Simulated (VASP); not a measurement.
# LaNi2As2: structure and properties in VASP, part 12 of 15

What structure and properties does PBEsol + U give LaNi2As2, and how near are they to the measured ones? The start is a computed cell from the Materials Project.

VASP 6.6.1, plane waves and PAW; the level of theory is named at each step.

Still holding for the runs below: This run allows spin, but its moments start at zero, where symmetry between the spins tends to hold them, although Ni can carry a moment. Its electron count is odd, so without a moment it is a metal by construction. A U on the itinerant d states of such a compound is hard to justify; it moves the bands at the Fermi level.

So far. Step 12 (Density of states (PBEsol + U)): The finer mesh and the other smearing move the Fermi level by -0.00 eV from the 8×8×8 run, a small shift, which tests the Fermi level alone. Of the states within 0.3 eV of the Fermi level, the largest shares in the PAW spheres are Ni d 40 %, As p 12 % and La d 9 %. The rest lies in smaller channels or between the spheres. Step 13 (Vibrations at Γ (PBEsol + U)): The three acoustic modes lie within 0.3 cm⁻¹ of zero, and all others are real.

## Step 14: Volume scan with PBEsol + U, volume scale 0.94

Level of this step: PBEsol, DFT+U (Ni d 4 eV), zero-moment start; plane waves and PAW (La, Ni, As) (VASP).

An equation of state needs energies on both sides of the minimum, all on one mesh and cutoff.

Contents of INCAR:

```
SYSTEM = LaNi2As2
PREC = Accurate
ENCUT = 400
EDIFF = 1E-06
NELM = 150
ISMEAR = 1
SIGMA = 0.2
LREAL = .FALSE.
ALGO = Normal
GGA = PS
NBANDS = 29
ISPIN = 2
MAGMOM = 0 -0 -0 0 0
LDAU = .TRUE.
LDAUTYPE = 2
LDAUL = -1 2 -1
LDAUU = 0 4 0
LDAUJ = 0 0 0
LDAUPRINT = 1
LASPH = .TRUE.
LMAXMIX = 6
AMIX = 0.2
BMIX = 1E-04
AMIX_MAG = 0.8
BMIX_MAG = 1E-04
LORBIT = 11
LWAVE = .FALSE.
LCHARG = .FALSE.
KPAR = 8
ISIF = 2
```

Contents of POSCAR:

```
LaNi2As2
1.0
   -2.0004862352      2.0004862352      4.7895654847
    2.0004862352     -2.0004862352      4.7895654847
    2.0004862352      2.0004862352     -4.7895654847
La Ni As
1 2 2
Direct
    0.0000000000      0.0000000000      0.0000000000
    0.2500000000      0.7500000000      0.5000000000
    0.7500000000      0.2500000000      0.5000000000
    0.6364133079      0.6364133079      0.0000000000
    0.3635866921      0.3635866921      0.0000000000
```

Contents of KPOINTS:

```
Automatic mesh
0
Gamma
8 8 8
0 0 0
```

PAW data sets: La, Ni and As (PBE family, release 64).

Launch:

```
> mpirun -np 8 vasp_std
```

The program printed:

```text
[... set-up lines as in an earlier step ...]
 entering main loop
       N       E                     dE             d eps       ncg     rms          rms(c)
DAV:   1     0.284912388978E+03    0.28491E+03   -0.13599E+04  7172   0.163E+03
DAV:   2     0.122935426254E+02   -0.27262E+03   -0.25294E+03  7193   0.298E+02
DAV:   3    -0.259813943087E+02   -0.38275E+02   -0.36022E+02  8441   0.134E+02
DAV:   4    -0.288293399330E+02   -0.28479E+01   -0.28112E+01 12083   0.364E+01
DAV:   5    -0.289333698591E+02   -0.10403E+00   -0.10388E+00 10514   0.623E+00    0.162E+01
DAV:   6    -0.281533821365E+02    0.77999E+00   -0.20243E+01 11410   0.542E+01    0.100E+01
DAV:   7    -0.274853690033E+02    0.66801E+00   -0.37980E+00 10016   0.274E+01    0.721E+00
DAV:   8    -0.276384227333E+02   -0.15305E+00   -0.27568E+00 12113   0.132E+01    0.427E+00
DAV:   9    -0.274382677225E+02    0.20016E+00   -0.86386E-01 11451   0.119E+01    0.112E+00
DAV:  10    -0.274200194769E+02    0.18248E-01   -0.12741E-01 11438   0.229E+00    0.634E-01
DAV:  11    -0.274213035385E+02   -0.12841E-02   -0.19762E-02  9796   0.933E-01    0.268E-01
DAV:  12    -0.274215551363E+02   -0.25160E-03   -0.27868E-03 13608   0.433E-01    0.165E-01
DAV:  13    -0.274218556173E+02   -0.30048E-03   -0.93063E-04 10850   0.213E-01    0.670E-02
DAV:  14    -0.274219136986E+02   -0.58081E-04   -0.41665E-04 13384   0.121E-01    0.355E-02
DAV:  15    -0.274219523370E+02   -0.38638E-04   -0.13739E-04 11450   0.674E-02    0.275E-02
DAV:  16    -0.274219649020E+02   -0.12565E-04   -0.63069E-05 13494   0.599E-02    0.184E-02
DAV:  17    -0.274219694277E+02   -0.45257E-05   -0.29776E-05  9844   0.277E-02    0.157E-02
DAV:  18    -0.274219652365E+02    0.41912E-05   -0.19465E-05 13072   0.480E-02    0.545E-03
DAV:  19    -0.274219660231E+02   -0.78654E-06   -0.27387E-06  9150   0.941E-03
   1 F= -.27421966E+02 E0= -.27422964E+02  d E =0.299305E-02  mag=     0.0000
```

Wall time 63 s (8 MPI ranks of Intel Xeon Platinum 8259CL at 2.50GHz (Skylake/Cascade Lake), shared host); peak memory 3.2 GiB.

Parts of OUTCAR (step 14):

```text
   ENCUT  =  400.0 eV  29.40 Ry    5.42 a.u.   9.07  9.07  9.07*2*pi/ulx,y,z

   NELECT =      41.0000    total number of electrons

atom =   2  type =  2  l = 2

 onsite density matrix

spin component  1

  0.9258 -0.0000  0.0000  0.0000  0.0000
 -0.0000  0.8675 -0.0000 -0.0000 -0.0000
  0.0000 -0.0000  0.8818 -0.0000  0.0000
  0.0000 -0.0000 -0.0000  0.8675 -0.0000
  0.0000 -0.0000  0.0000 -0.0000  0.8558

spin component  2

 occupancies and eigenvectors

  o =  0.8558  v =  0.0000  0.0000  0.0000  0.0000  0.0000  0.0000 -0.0000 -0.0000  0.0000  1.0000      0.0000  0.0000  0.0000  0.0000  0.0000  0.0000  0.0000  0.0000  0.0000  0.0000
  o =  0.8558  v =  0.0000 -0.0000 -0.0000 -0.0000  1.0000  0.0000  0.0000  0.0000  0.0000  0.0000      0.0000  0.0000  0.0000  0.0000  0.0000  0.0000  0.0000  0.0000  0.0000  0.0000
  o =  0.8675  v =  0.0000  0.8796 -0.0000 -0.4757  0.0000  0.0000  0.0000  0.0000  0.0000  0.0000      0.0000  0.0000  0.0000  0.0000  0.0000  0.0000  0.0000  0.0000  0.0000  0.0000
  o =  0.8675  v =  0.0000  0.4757 -0.0000  0.8796  0.0000  0.0000  0.0000  0.0000  0.0000  0.0000      0.0000  0.0000  0.0000  0.0000  0.0000  0.0000  0.0000  0.0000  0.0000  0.0000
  o =  0.8675  v =  0.0000  0.0000  0.0000  0.0000  0.0000  0.0000  0.8797  0.0000 -0.4755  0.0000      0.0000  0.0000  0.0000  0.0000  0.0000  0.0000  0.0000  0.0000  0.0000  0.0000
  o =  0.8675  v =  0.0000  0.0000  0.0000  0.0000  0.0000  0.0000  0.4755  0.0000  0.8797 -0.0000      0.0000  0.0000  0.0000  0.0000  0.0000  0.0000  0.0000  0.0000  0.0000  0.0000
  o =  0.8818  v =  0.0000 -0.0000 -1.0000 -0.0000 -0.0000  0.0000  0.0000  0.0000  0.0000  0.0000      0.0000  0.0000  0.0000  0.0000  0.0000  0.0000  0.0000  0.0000  0.0000  0.0000
  o =  0.8818  v =  0.0000  0.0000  0.0000  0.0000  0.0000  0.0000  0.0000 -1.0000 -0.0000 -0.0000      0.0000  0.0000  0.0000  0.0000  0.0000  0.0000  0.0000  0.0000  0.0000  0.0000
  o =  0.9258  v =  0.0000  0.0000  0.0000  0.0000  0.0000  1.0000  0.0000  0.0000  0.0000  0.0000      0.0000  0.0000  0.0000  0.0000  0.0000  0.0000  0.0000  0.0000  0.0000  0.0000
  o =  0.9258  v =  1.0000  0.0000  0.0000  0.0000  0.0000  0.0000  0.0000  0.0000  0.0000  0.0000      0.0000  0.0000  0.0000  0.0000  0.0000  0.0000  0.0000  0.0000  0.0000  0.0000

atom =   3  type =  2  l = 2

 onsite density matrix

spin component  1

  0.9258 -0.0000  0.0000  0.0000 -0.0000
 -0.0000  0.8675  0.0000 -0.0000 -0.0000
  0.0000  0.0000  0.8818 -0.0000 -0.0000
  0.0000 -0.0000 -0.0000  0.8675  0.0000
 -0.0000 -0.0000 -0.0000  0.0000  0.8558

spin component  2

 occupancies and eigenvectors

  o =  0.8558  v =  0.0000  0.0000  0.0000  0.0000  0.0000  0.0000 -0.0000 -0.0000 -0.0000  1.0000      0.0000  0.0000  0.0000  0.0000  0.0000  0.0000  0.0000  0.0000  0.0000  0.0000
  o =  0.8558  v =  0.0000 -0.0000  0.0000 -0.0000  1.0000  0.0000  0.0000  0.0000  0.0000  0.0000      0.0000  0.0000  0.0000  0.0000  0.0000  0.0000  0.0000  0.0000  0.0000  0.0000
  o =  0.8675  v =  0.0000  0.6116  0.0000 -0.7912 -0.0000  0.0000  0.0000  0.0000  0.0000  0.0000      0.0000  0.0000  0.0000  0.0000  0.0000  0.0000  0.0000  0.0000  0.0000  0.0000
  o =  0.8675  v =  0.0000 -0.7912 -0.0000 -0.6116 -0.0000  0.0000  0.0000  0.0000  0.0000  0.0000      0.0000  0.0000  0.0000  0.0000  0.0000  0.0000  0.0000  0.0000  0.0000  0.0000
  o =  0.8675  v =  0.0000  0.0000  0.0000  0.0000  0.0000  0.0000  0.9141 -0.0000 -0.4055  0.0000      0.0000  0.0000  0.0000  0.0000  0.0000  0.0000  0.0000  0.0000  0.0000  0.0000
  o =  0.8675  v =  0.0000  0.0000  0.0000  0.0000  0.0000  0.0000 -0.4055 -0.0000 -0.9141 -0.0000      0.0000  0.0000  0.0000  0.0000  0.0000  0.0000  0.0000  0.0000  0.0000  0.0000
  o =  0.8818  v =  0.0000  0.0000 -1.0000 -0.0000  0.0000  0.0000  0.0000  0.0000  0.0000  0.0000      0.0000  0.0000  0.0000  0.0000  0.0000  0.0000  0.0000  0.0000  0.0000  0.0000
  o =  0.8818  v =  0.0000  0.0000  0.0000  0.0000  0.0000  0.0000 -0.0000 -1.0000  0.0000 -0.0000      0.0000  0.0000  0.0000  0.0000  0.0000  0.0000  0.0000  0.0000  0.0000  0.0000
  o =  0.9258  v =  0.0000  0.0000  0.0000  0.0000  0.0000  1.0000  0.0000  0.0000  0.0000  0.0000      0.0000  0.0000  0.0000  0.0000  0.0000  0.0000  0.0000  0.0000  0.0000  0.0000
  o =  0.9258  v =  1.0000  0.0000  0.0000  0.0000  0.0000  0.0000  0.0000  0.0000  0.0000  0.0000      0.0000  0.0000  0.0000  0.0000  0.0000  0.0000  0.0000  0.0000  0.0000  0.0000

 E-fermi :  10.0098

 spin component 1
 k-point     1 :       0.0000    0.0000    0.0000
  band No.  band energies     occupation
    ...
     16       7.9589      1.00000
     17       7.9589      1.00000
     18       8.0167      1.00000
     19       8.4437      1.00000
     20       8.9789      1.00000
     21      10.5522     -0.00043
     22      10.5522     -0.00043
     23      11.9373     -0.00000
     24      12.8018     -0.00000
     25      12.9412     -0.00000
    ...

 k-point     2 :       0.1250    0.0000    0.0000
  band No.  band energies     occupation
    ...
     16       7.8753      1.00000
     17       7.9324      1.00000
     18       7.9528      1.00000
     19       8.6454      1.00000
     20       8.9808      1.00000
     21      10.2871     -0.03227
     22      10.6159     -0.00008
     23      12.1880     -0.00000
     24      12.7967     -0.00000
     25      12.9377     -0.00000
    ...

  Total        4.8134190      4.8134190      4.1880652      0.0000000      0.0000000      0.0000000
  in kB      100.5858780    100.5858780     87.5178768      0.0000000      0.0000000      0.0000000
  external PRESSURE =      96.2298776 kB  Pullay stress =       0.0000000 kB

 POSITION                                       TOTAL-FORCE (eV/Angst)
 -----------------------------------------------------------------------------------
      0.00000      0.00000      0.00000        -0.000000     -0.000000     -0.000000
      2.00049      0.00000      2.39478        -0.000000     -0.000000     -0.000000
      0.00000      2.00049      2.39478        -0.000000     -0.000000      0.000000
      0.00000      0.00000      6.09629         0.000000      0.000000     -0.356336
      0.00000      0.00000      3.48284         0.000000      0.000000      0.356336
 -----------------------------------------------------------------------------------
    total drift:                               -0.000000      0.000000     -0.000000

  FREE ENERGIE OF THE ION-ELECTRON SYSTEM (eV)
  ---------------------------------------------------
  free  energy   TOTEN  =       -27.4219660231 eV

  energy  without entropy=      -27.4249590746  energy(sigma->0) =      -27.42296371

 magnetization (x)
# of ion       s       p       d       f       tot
--------------------------------------------------
    1        0.000  -0.000   0.000   0.000   0.000
    2       -0.000  -0.000  -0.000   0.000  -0.000
    3       -0.000  -0.000  -0.000   0.000  -0.000
    4       -0.000   0.000   0.000   0.000  -0.000
    5       -0.000   0.000   0.000   0.000  -0.000
--------------------------------------------------
tot          0.000  -0.000  -0.000   0.000   0.000

[... 2 parts as in an earlier step ...]

[... 17 further parts left out ...]
```

The scan keeps the cell's shape and the fractional positions fixed.

This step gave:

| Property | Result |
| --- | --- |
| SCF cycles | 19 |
| irreducible k-points | 59 |
| free energy (TOTEN) | -27.42 eV |
| energy at zero smearing | -27.42 eV |
| Fermi energy | 10.01 eV |
| pressure | 9.623 GPa |

Force by atom:

```tsv
atom	x (eV/Å)	y (eV/Å)	z (eV/Å)	size
La1	0.000	0.000	0.000	0.000
Ni2	0.000	0.000	0.000	0.000
Ni3	0.000	0.000	0.000	0.000
As4	0.000	0.000	-0.356	0.356
As5	0.000	0.000	0.356	0.356
```

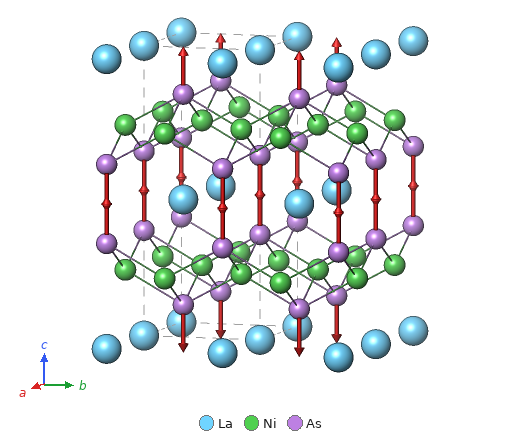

Force as arrows, the longest 0.356 eV/Å. 2×2×1 conventional cells are drawn. Some periodic images of atoms are drawn too.

The pressure here is 9.62 GPa.

## Step 15: Volume scan with PBEsol + U, volume scale 0.96

INCAR is that of step 14.

POSCAR: that of step 14 with these lines changed.

```diff
@@ -2,5 +2,5 @@
 1.0
-   -2.0004862352      2.0004862352      4.7895654847
-    2.0004862352     -2.0004862352      4.7895654847
-    2.0004862352      2.0004862352     -4.7895654847
+   -2.0145746306      2.0145746306      4.8232959304
+    2.0145746306     -2.0145746306      4.8232959304
+    2.0145746306      2.0145746306     -4.8232959304
 La Ni As
```

KPOINTS is that of step 14.

Launch:

```
> mpirun -np 8 vasp_std
```

The program printed:

```text
[... set-up lines as in an earlier step ...]
 entering main loop
       N       E                     dE             d eps       ncg     rms          rms(c)
DAV:   1     0.286465283338E+03    0.28647E+03   -0.13618E+04  7164   0.162E+03
DAV:   2     0.134457939216E+02   -0.27302E+03   -0.25313E+03  7287   0.298E+02
DAV:   3    -0.259172959642E+02   -0.39363E+02   -0.36897E+02  8426   0.135E+02
DAV:   4    -0.288373885147E+02   -0.29201E+01   -0.28861E+01 11973   0.372E+01
DAV:   5    -0.289545116108E+02   -0.11712E+00   -0.11691E+00 10712   0.662E+00    0.156E+01
DAV:   6    -0.282422910927E+02    0.71222E+00   -0.19808E+01 11348   0.530E+01    0.971E+00
DAV:   7    -0.275650532794E+02    0.67724E+00   -0.37279E+00 10103   0.270E+01    0.685E+00
DAV:   8    -0.277219058062E+02   -0.15685E+00   -0.27869E+00 12214   0.130E+01    0.423E+00
DAV:   9    -0.275225946636E+02    0.19931E+00   -0.84715E-01 11371   0.116E+01    0.115E+00
DAV:  10    -0.275044376436E+02    0.18157E-01   -0.12590E-01 11524   0.226E+00    0.636E-01
DAV:  11    -0.275055609180E+02   -0.11233E-02   -0.19265E-02  9925   0.899E-01    0.265E-01
DAV:  12    -0.275057457120E+02   -0.18479E-03   -0.28183E-03 13606   0.437E-01    0.165E-01
DAV:  13    -0.275061052066E+02   -0.35949E-03   -0.10195E-03 11248   0.208E-01    0.738E-02
DAV:  14    -0.275061363399E+02   -0.31133E-04   -0.42139E-04 13318   0.170E-01    0.357E-02
DAV:  15    -0.275061827006E+02   -0.46361E-04   -0.20264E-04 10891   0.803E-02    0.256E-02
DAV:  16    -0.275061917204E+02   -0.90198E-05   -0.45946E-05 13497   0.514E-02    0.195E-02
DAV:  17    -0.275061967654E+02   -0.50451E-05   -0.27238E-05 10081   0.262E-02    0.180E-02
DAV:  18    -0.275061912704E+02    0.54951E-05   -0.22157E-05 13194   0.531E-02    0.529E-03
DAV:  19    -0.275061920019E+02   -0.73155E-06   -0.31801E-06  9899   0.950E-03
   1 F= -.27506192E+02 E0= -.27507204E+02  d E =0.303478E-02  mag=     0.0000
```

Elapsed: 86 s, on 8 MPI ranks; peak memory 3.3 GiB; 11 min of CPU time.

Parts of OUTCAR (step 15):

```text
   ENCUT  =  400.0 eV  29.40 Ry    5.42 a.u.   9.14  9.14  9.14*2*pi/ulx,y,z

   NELECT =      41.0000    total number of electrons

atom =   2  type =  2  l = 2

 onsite density matrix

spin component  1

  0.9249  0.0000  0.0000 -0.0000  0.0000
  0.0000  0.8662  0.0000  0.0000 -0.0000
  0.0000  0.0000  0.8806 -0.0000  0.0000
 -0.0000  0.0000 -0.0000  0.8662  0.0000
  0.0000 -0.0000  0.0000  0.0000  0.8531

spin component  2

 occupancies and eigenvectors

  o =  0.8531  v =  0.0000  0.0000  0.0000  0.0000 -1.0000  0.0000  0.0000  0.0000  0.0000  0.0000      0.0000  0.0000  0.0000  0.0000  0.0000  0.0000  0.0000  0.0000  0.0000  0.0000
  o =  0.8531  v =  0.0000  0.0000  0.0000  0.0000  0.0000  0.0000 -0.0000  0.0000 -0.0000  1.0000      0.0000  0.0000  0.0000  0.0000  0.0000  0.0000  0.0000  0.0000  0.0000  0.0000
  o =  0.8662  v =  0.0000 -0.0497  0.0000 -0.9988 -0.0000  0.0000  0.0000  0.0000  0.0000  0.0000      0.0000  0.0000  0.0000  0.0000  0.0000  0.0000  0.0000  0.0000  0.0000  0.0000
  o =  0.8662  v =  0.0000 -0.9988  0.0000  0.0497 -0.0000  0.0000  0.0000  0.0000  0.0000  0.0000      0.0000  0.0000  0.0000  0.0000  0.0000  0.0000  0.0000  0.0000  0.0000  0.0000
  o =  0.8662  v =  0.0000  0.0000  0.0000  0.0000  0.0000  0.0000 -0.7503 -0.0000 -0.6611 -0.0000      0.0000  0.0000  0.0000  0.0000  0.0000  0.0000  0.0000  0.0000  0.0000  0.0000
  o =  0.8662  v =  0.0000  0.0000  0.0000  0.0000  0.0000  0.0000  0.6611  0.0000 -0.7503 -0.0000      0.0000  0.0000  0.0000  0.0000  0.0000  0.0000  0.0000  0.0000  0.0000  0.0000
  o =  0.8806  v =  0.0000  0.0000  1.0000  0.0000  0.0000  0.0000  0.0000  0.0000  0.0000  0.0000      0.0000  0.0000  0.0000  0.0000  0.0000  0.0000  0.0000  0.0000  0.0000  0.0000
  o =  0.8806  v =  0.0000  0.0000  0.0000  0.0000  0.0000  0.0000 -0.0000  1.0000  0.0000 -0.0000      0.0000  0.0000  0.0000  0.0000  0.0000  0.0000  0.0000  0.0000  0.0000  0.0000
  o =  0.9249  v =  1.0000  0.0000  0.0000  0.0000  0.0000  0.0000  0.0000  0.0000  0.0000  0.0000      0.0000  0.0000  0.0000  0.0000  0.0000  0.0000  0.0000  0.0000  0.0000  0.0000
  o =  0.9249  v =  0.0000  0.0000  0.0000  0.0000  0.0000  1.0000  0.0000  0.0000  0.0000  0.0000      0.0000  0.0000  0.0000  0.0000  0.0000  0.0000  0.0000  0.0000  0.0000  0.0000

atom =   3  type =  2  l = 2

 onsite density matrix

spin component  1

  0.9249  0.0000  0.0000 -0.0000  0.0000
  0.0000  0.8662  0.0000  0.0000 -0.0000
  0.0000  0.0000  0.8806 -0.0000 -0.0000
 -0.0000  0.0000 -0.0000  0.8662  0.0000
  0.0000 -0.0000 -0.0000  0.0000  0.8531

spin component  2

 occupancies and eigenvectors

  o =  0.8531  v =  0.0000  0.0000 -0.0000 -0.0000 -1.0000  0.0000  0.0000  0.0000  0.0000  0.0000      0.0000  0.0000  0.0000  0.0000  0.0000  0.0000  0.0000  0.0000  0.0000  0.0000
  o =  0.8531  v =  0.0000  0.0000  0.0000  0.0000  0.0000  0.0000 -0.0000  0.0000  0.0000 -1.0000      0.0000  0.0000  0.0000  0.0000  0.0000  0.0000  0.0000  0.0000  0.0000  0.0000
  o =  0.8662  v =  0.0000 -0.1660 -0.0000  0.9861 -0.0000  0.0000  0.0000  0.0000  0.0000  0.0000      0.0000  0.0000  0.0000  0.0000  0.0000  0.0000  0.0000  0.0000  0.0000  0.0000
  o =  0.8662  v =  0.0000  0.9861  0.0000  0.1660  0.0000  0.0000  0.0000  0.0000  0.0000  0.0000      0.0000  0.0000  0.0000  0.0000  0.0000  0.0000  0.0000  0.0000  0.0000  0.0000
  o =  0.8662  v =  0.0000  0.0000  0.0000  0.0000  0.0000  0.0000  0.8168 -0.0000  0.5769 -0.0000      0.0000  0.0000  0.0000  0.0000  0.0000  0.0000  0.0000  0.0000  0.0000  0.0000
  o =  0.8662  v =  0.0000  0.0000  0.0000  0.0000  0.0000  0.0000  0.5769  0.0000 -0.8168 -0.0000      0.0000  0.0000  0.0000  0.0000  0.0000  0.0000  0.0000  0.0000  0.0000  0.0000
  o =  0.8806  v =  0.0000 -0.0000  1.0000  0.0000 -0.0000  0.0000  0.0000  0.0000  0.0000  0.0000      0.0000  0.0000  0.0000  0.0000  0.0000  0.0000  0.0000  0.0000  0.0000  0.0000
  o =  0.8806  v =  0.0000  0.0000  0.0000  0.0000  0.0000  0.0000  0.0000  1.0000  0.0000  0.0000      0.0000  0.0000  0.0000  0.0000  0.0000  0.0000  0.0000  0.0000  0.0000  0.0000
  o =  0.9249  v =  1.0000  0.0000  0.0000  0.0000  0.0000  0.0000  0.0000  0.0000  0.0000  0.0000      0.0000  0.0000  0.0000  0.0000  0.0000  0.0000  0.0000  0.0000  0.0000  0.0000
  o =  0.9249  v =  0.0000  0.0000  0.0000  0.0000  0.0000  1.0000  0.0000  0.0000  0.0000  0.0000      0.0000  0.0000  0.0000  0.0000  0.0000  0.0000  0.0000  0.0000  0.0000  0.0000

 E-fermi :   9.7399

 spin component 1
 k-point     1 :       0.0000    0.0000    0.0000
  band No.  band energies     occupation
    ...
     16       7.7513      1.00000
     17       7.7513      1.00000
     18       7.8114      1.00000
     19       8.2116      1.00000
     20       8.7643      1.00000
     21      10.2684     -0.00060
     22      10.2684     -0.00060
     23      11.6244     -0.00000
     24      12.4517     -0.00000
     25      12.5805     -0.00000
    ...

 k-point     2 :       0.1250   -0.0000    0.0000
  band No.  band energies     occupation
    ...
     16       7.6615      1.00000
     17       7.7296      1.00000
     18       7.7394      1.00000
     19       8.4088      1.00000
     20       8.7554      1.00000
     21      10.0140     -0.03280
     22      10.3379     -0.00010
     23      11.8669     -0.00000
     24      12.4475     -0.00000
     25      12.5787     -0.00000
    ...

  Total        3.0894683      3.0894683      2.6685639      0.0000000      0.0000000      0.0000000
  in kB       63.2155183     63.2155183     54.6031334      0.0000000      0.0000000      0.0000000
  external PRESSURE =      60.3447234 kB  Pullay stress =       0.0000000 kB

 POSITION                                       TOTAL-FORCE (eV/Angst)
 -----------------------------------------------------------------------------------
      0.00000      0.00000      0.00000         0.000000      0.000000     -0.000000
      2.01457      0.00000      2.41165         0.000000      0.000000     -0.000000
      0.00000      2.01457      2.41165         0.000000      0.000000     -0.000000
      0.00000      0.00000      6.13922         0.000000      0.000000     -0.226798
      0.00000      0.00000      3.50737        -0.000000     -0.000000      0.226798
 -----------------------------------------------------------------------------------
    total drift:                                0.000000     -0.000000     -0.000000

  FREE ENERGIE OF THE ION-ELECTRON SYSTEM (eV)
  ---------------------------------------------------
  free  energy   TOTEN  =       -27.5061920019 eV

  energy  without entropy=      -27.5092267819  energy(sigma->0) =      -27.50720360

 magnetization (x)
# of ion       s       p       d       f       tot
--------------------------------------------------
    1        0.000  -0.000   0.000   0.000   0.000
    2       -0.000  -0.000  -0.000   0.000  -0.000
    3       -0.000  -0.000  -0.000   0.000  -0.000
    4        0.000   0.000   0.000   0.000   0.000
    5        0.000   0.000   0.000   0.000   0.000
--------------------------------------------------
tot          0.000   0.000  -0.000   0.000  -0.000

[... 3 parts as in an earlier step ...]

[... 17 further parts left out ...]
```

Numbers from this step:

- free energy (TOTEN): -27.51 eV
- energy at zero smearing: -27.51 eV
- Fermi energy: 9.740 eV
- pressure: 6.034 GPa

Force by atom:

```tsv
atom	x (eV/Å)	y (eV/Å)	z (eV/Å)	size
La1	0.000	0.000	0.000	0.000
Ni2	0.000	0.000	0.000	0.000
Ni3	0.000	0.000	0.000	0.000
As4	0.000	0.000	-0.227	0.227
As5	0.000	0.000	0.227	0.227
```

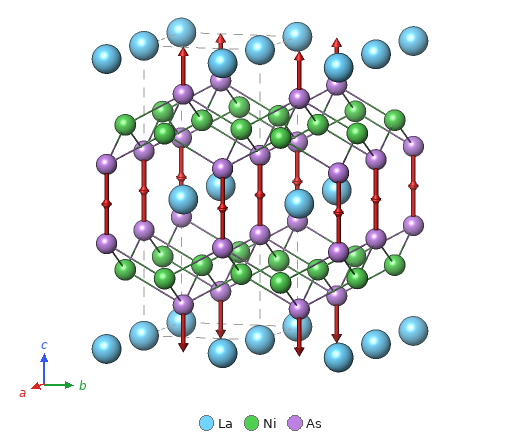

Force as arrows, the longest 0.227 eV/Å. 2×2×1 conventional cells are drawn. Some periodic images of atoms are drawn too.

The pressure falls from 9.62 to 6.03 GPa.

(Part 12 of 15 ends here.)

[Lines on the potential files, build, host, timing and source positions are cut from VASP's logs without a mark.]

[Logs are printed without paths, hosts, clocks, repeated set-up lines and the standing remarks that a program may print on its own settings, such as how far it seeks lower states.]

[Hosts, paths, dates, database ids (printed as entryN), source tags and the programs' standing remarks are cut or masked in the printed files.]

[A measured line is paired with the nearest computed mode of its activity, which favours agreement.]

[In band tables of VASP the shares of atoms and orbitals are scaled to a sum of 1 inside the atoms' spheres.]
